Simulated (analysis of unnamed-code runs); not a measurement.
# A hopping polaron: electron on Mn in Li₂MnO₃

In Li₂MnO₃ (C2/m) one electron was added, which traps itself on a Mn atom with the lattice distorted round it. The picture follows the energy (PBEsol+U, 96 atoms) while all atoms move in a straight line from the structure with the electron on one atom to that with it on another, 2.8 Å away, keeping the lowest state found at each point.

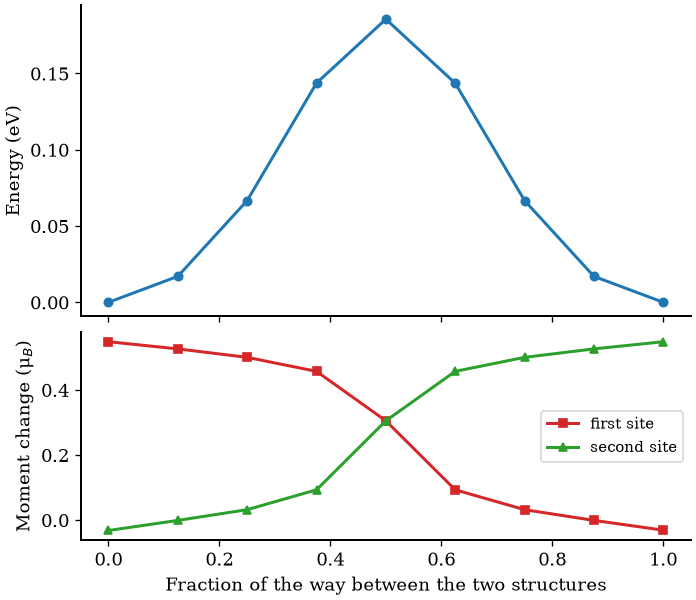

The energy rises to 0.19 eV halfway, and both ends are alike. At the start the electron sits on the first Mn atom, whose moment differs from that in the host by 0.55 μB; at the end it sits on the second. At the top both atoms share it (0.30 and 0.30 μB). The host's moments were all set parallel; with another order the hop can cost something else. The straight line between the structures isn't the lowest path, and only a few of its points were run, so this is a rough figure for the barrier. Both the trapping and the barrier depend on the U that was chosen.

Unless a measurement is named, the values are calculated.

Wall times in the study that this comes from, which may hold more runs than are used here (PBEsol+U, spin-polarised, Li2MnO3, cutoff 420 eV), all on 8 threads of Arm Neoverse V2, shared host:

| run | atoms | charge | k-mesh | runs | wall time |
| --- | --- | --- | --- | --- | --- |
| cell relaxation | 12 | 0 | 7×7×6 | 1 | 51 s |
| relaxation of atoms | 96 | 0 | 1×1×1 | 1 | 47 s |
| relaxation of atoms | 96 | -1 | 1×1×1 | 2 | 60 to 61 s each |
| SCF, from a saved state | 96 | -1 | 1×1×1 | 10 | 16 to 24 s each |
| SCF | 96 | -1 | 1×1×1 | 1 | 29 s |

Each time is that of one step. Some steps read the files of earlier runs, which need not all be listed here.
